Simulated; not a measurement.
# O_i in LiTaO₃: formation energy and charge states

An O interstitial, placed in a void with 5 neighbours (O_i) in LiTaO₃ (R3c), in a supercell of 80 atoms. The total energies were computed with r²SCAN, at geometries from PBEsol. Formation energies are given with chemical potentials of the pure elements. For O this is the O-rich limit, where the defect costs the least; other conditions shift all charge states alike. The solid line is the lowest formation energy, dotted lines continue each charge state, and the slope is the charge.

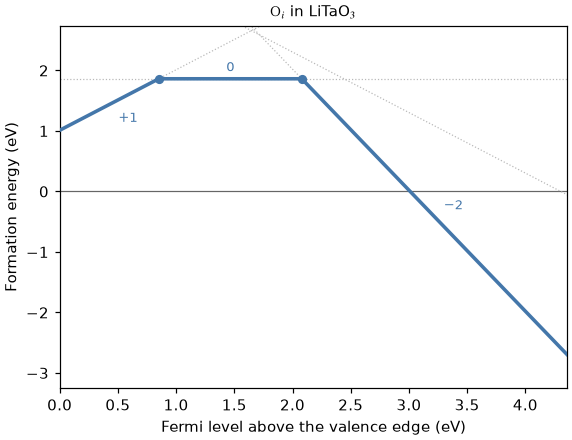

From the valence edge to the conduction edge the lowest charge state goes +1 → 0 → −2. The transition levels are ε(+1/0) = 0.85 eV and ε(0/−2) = 2.08 eV above the valence edge. −1 is never the lowest state: the defect goes from 0 straight to −2, which is called negative-U behaviour. The formation energy is negative above about 3.0 eV; the crystal would take up the defect until the Fermi level leaves that range.

Charge states from +1 to −2 were run. Only this site was run; in some charge states another one may be lower. Charged states carry corrections for the periodic images and the potential's zero, of up to 0.17 eV. The gap is 4.36 eV in r²SCAN, as a rule still less than the measured one.

Wall times in the study that this comes from, which may hold more runs than are used here, all on 4 threads of Arm Neoverse V2, shared host:

| run | level | formula | atoms | charge | k-mesh | cutoff | wall time |
| --- | --- | --- | --- | --- | --- | --- | --- |
| SCF | r2SCAN | Li16Ta16O49 | 81 | -2 | 1×1×1 | 500 eV | 41 s |
| SCF and fields at the nuclei | r2SCAN, spin-polarised | Li16Ta16O49 | 81 | -2 | 1×1×1 | 500 eV | 2 min |
| SCF and fields at the nuclei | r2SCAN, spin-polarised | Li16Ta16O49 | 81 | -1 | 1×1×1 | 500 eV | 2 min |
| SCF | r2SCAN | Li16Ta16O49 | 81 | 0 | 1×1×1 | 500 eV | 44 s |
| SCF and fields at the nuclei | r2SCAN, spin-polarised | Li16Ta16O49 | 81 | 0 | 1×1×1 | 500 eV | 2.1 min |
| SCF and fields at the nuclei | r2SCAN, spin-polarised | Li16Ta16O49 | 81 | +1 | 1×1×1 | 500 eV | 2.1 min |
| SCF and bands | r2SCAN | LiTaO3 | 10 | 0 | 2×2×2 | 500 eV | 22 s |
| place-levels (post-processing) | r2SCAN | Li16Ta16O49 | 81 | 0 | – | – | 0.38 s |

Each time is that of one step. Some steps read the files of earlier runs, which need not all be listed here.
